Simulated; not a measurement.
**Run report: FeCo3, geometry relaxation (part 1 of 3)**

FeCo3 (4 atoms in the cell), computed with DFT LDA, scalar-relativistic, plane waves, PAW, PAW set soft_1, spin-polarised.

The structure derives from a Materials Project entry. Figures and captions count atoms from 1; the log counts them from 0 in places.

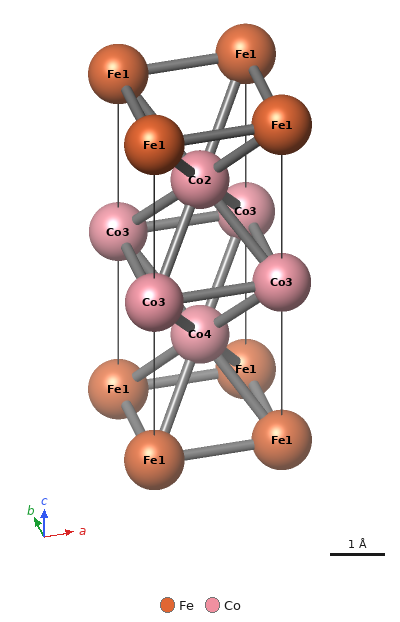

*The structure as given in the input (ball-and-stick view of the cell of the calculation, seen at an oblique angle; atoms are numbered from 1 in the order of the input).*

Near neighbours in the crystal (not all of them lie inside the picture): Fe has 8 Co at 2.50 Å and 4 Fe at 2.47 Å; Co has 8 Co at 2.46 to 2.47 Å and 4 Fe at 2.50 Å; Co has 12 Co at 2.46 to 2.47 Å.

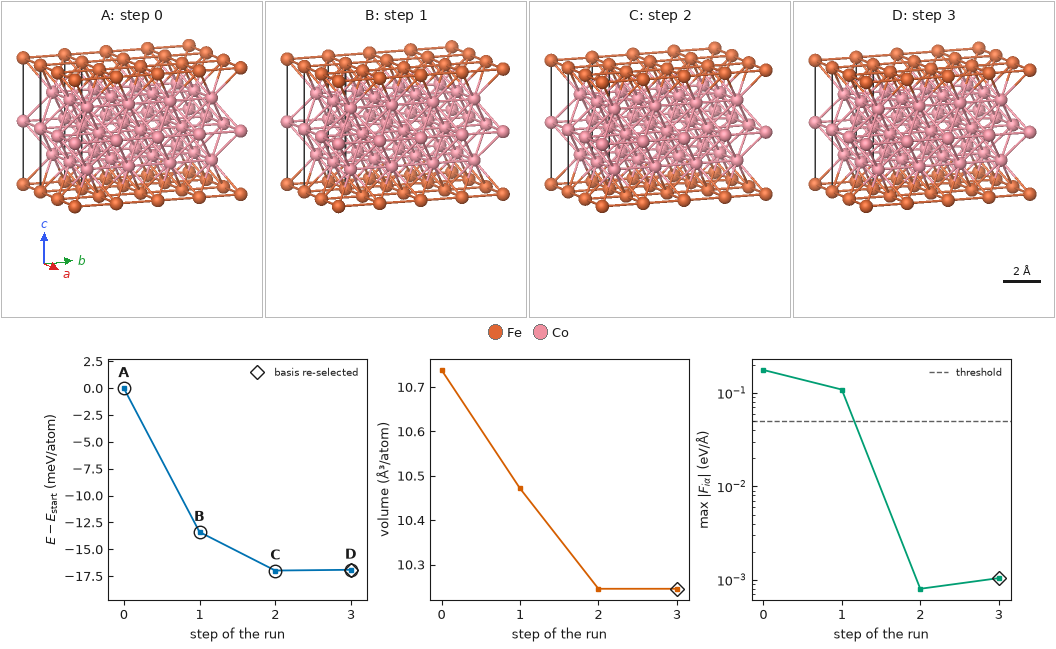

*Frames of the relaxation (ball-and-stick view of the cell of the calculation, repeated 3 × 4 × 1, seen slightly off an axis) above the curves, on which the letters mark them (the first geometry is step 0 here and step 1 in the log).*

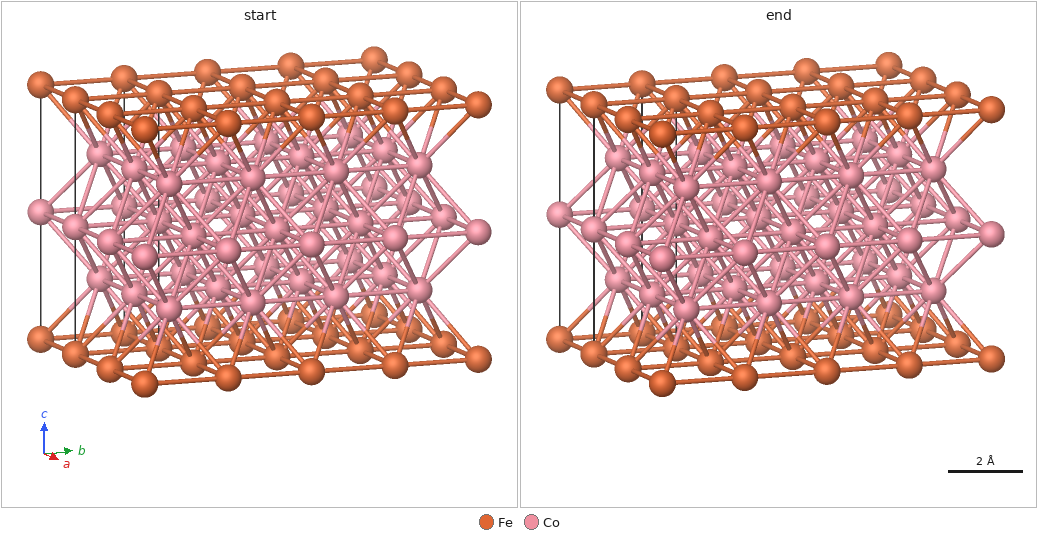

*Before (left) and after (right) the relaxation, at one scale (ball-and-stick view of the cell of the calculation, repeated 3 × 4 × 1, seen slightly off an axis).*

The energy falls by 17.0 meV per atom in 2 geometry steps. The largest force component goes from 0.18 to 0.001 eV/Å. Pressure: −10.49 GPa at the start and 0.35 GPa at the end. The largest moves relative to the cell, 0.010 Å, are those of Co2 and Co4. Fe stays in place. The drawn cell changes as follows: a = b 2.466 → 2.433 Å (−1.3 %), c 7.063 → 6.921 Å (−2.0 %); the volume changes by −4.6 %. Among the contacts that change: Co2–Co3 2.459 → 2.411 Å, Fe1–Co2 2.505 → 2.470 Å, Fe1–Fe1 2.466 → 2.433 Å, Co2–Co2 2.466 → 2.433 Å. The space group stays P4/mmm (No. 123). A last SCF at the same geometry on a re-selected plane-wave basis shifts the energy by +0.1 meV per atom. (Atoms are counted from 1 in the order of the input.)

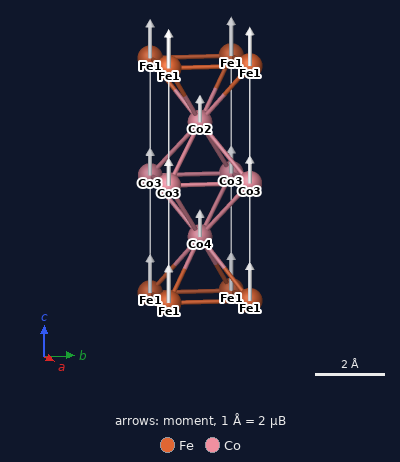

*Magnetic moments of the sites as white arrows (ball-and-stick view of the cell of the calculation, seen slightly off an axis; atoms are numbered from 1 in the order of the input); small moments hardly show. The run is collinear, so the axis drawn is arbitrary.*

Site moments: Fe1 (2.32 μB); Co3 (1.67 μB); Co2, Co4 (1.62 μB). They are counted near the atoms and needn't add up to the moment of the cell.

These pictures come from the run below.

### The input
```yaml
crystal:
  lattice:
    - [2.46601, 0.0, 0.0]
    - [0.0, 2.46601, 0.0]
    - [0.0, 0.0, 7.063459]
  atoms:
    - { symbol: Fe, position: [0.0, 0.0, 0.0], spin: 2.66 }
    - { symbol: Co, position: [0.5, 0.5, 0.745404], spin: 1.82 }
    - { symbol: Co, position: [0.0, 0.0, 0.5], spin: 1.88 }
    - { symbol: Co, position: [0.5, 0.5, 0.254596], spin: 1.82 }
basis:
  ecutwfc: 520.0
kpoints:
  mp_grid: { grid: [8, 8, 4] }
hamiltonian:
  xc: lda
  pseudopotentials: { kind: paw, paw: { folder: soft_1 } }
scf:
  occupations: { method: gaussian, width: 0.1 }
output:
  forces: true
  stress: true
  eigenvalues: true
  populations: true
magnetization:
  spin_polarized: true
relax:
  adjacent_minimum: "off"
  f_tol: 0.05
  max_steps: 80
  cell: { stress_tol: 0.5 }
```

Launched with:
```bash
dft run input.yaml --threads 4 --pin off --max-ram 8192MiB --backend cpu --events-out ev --progress --plain --runs-dir out
```

### The program's output
```
Warning: [file] the record states the generating functional pbe (its physics header spells it `PBE`), which answers neither for hamiltonian.xc's functional nor for the lda family's — results may be inconsistent (PPs are generated against a specific XC)
Warning: [file] the record states the generating functional pbe (its physics header spells it `PBE`), which answers neither for hamiltonian.xc's functional nor for the lda family's — results may be inconsistent (PPs are generated against a specific XC)
Engine: dft, x86_64-unknown-linux-gnu
Pseudopotentials: kind: paw
Pseudopotential: Fe, paw, valence charge 16, recommended cutoff 420 eV (normal), [file]
Pseudopotential: Co, paw, valence charge 17, recommended cutoff 420 eV (normal), [file]
Functional definition: SPW92
  exchange = slater_x
  correlation = pw_c
Crystal: 4 atoms, lattice volume = 42.954 Å³
Basis set: ecut = 520 eV, 1167 PW (Γ)
Bands: 46, of which v1, the nominal top of the filled ones, is band 34 counted from 1 (33 counted from 0)
Symmetry: 16 space group operations
Space group: P4/mmm (ITA 123), of the structure as read, at distance tolerance 3.5e-5 Å
Magnetic group: BNS 123.339 (UNI 999), of the structure as read, at distance tolerance 3.5e-5 Å
k-points: 45 of 256
Non-local potential: Fe, projectors of the file, l = 0: 3, l = 1: 2, l = 2: 3, l = 3: 1
Non-local potential: Co, projectors of the file, l = 0: 3, l = 1: 2, l = 2: 3, l = 3: 1
PAW form: soft (Blöchl's): semilocal exchange-correlation on the pseudo side does not see the compensation charge
PAW frozen core: Fe, regenerated for the run's functional, and the local potential with it (the file was generated under x = pbe(κ = 0.804, μ = 0.2195149727645171), c = pbe(β = 0.06672455060314922))
PAW frozen core: Co, regenerated for the run's functional, and the local potential with it (the file was generated under x = pbe(κ = 0.804, μ = 0.2195149727645171), c = pbe(β = 0.06672455060314922))
PAW one-centre angular grid: Fe, 590 points (default); XC on 64 Gauss nodes
PAW one-centre angular grid: Co, 590 points (default); XC on 64 Gauss nodes
Initial density: superposition of atomic densities (chi_scale 0.1, normalization cell)
Starting moments: Σ|m| = 8.18 μB on 4 of 4 sites
Initial wavefunctions: pseudopotential atomic-orbital guess
Functional: x = slater, c = lda
```

The LDA cell relaxation behind this (4 atoms in its input) took 21 s on 4 threads of Intel Xeon Platinum 8488C (Sapphire Rapids), with a peak memory of 0.66 GiB. The host was shared, so the time is rough. The program was a development build.
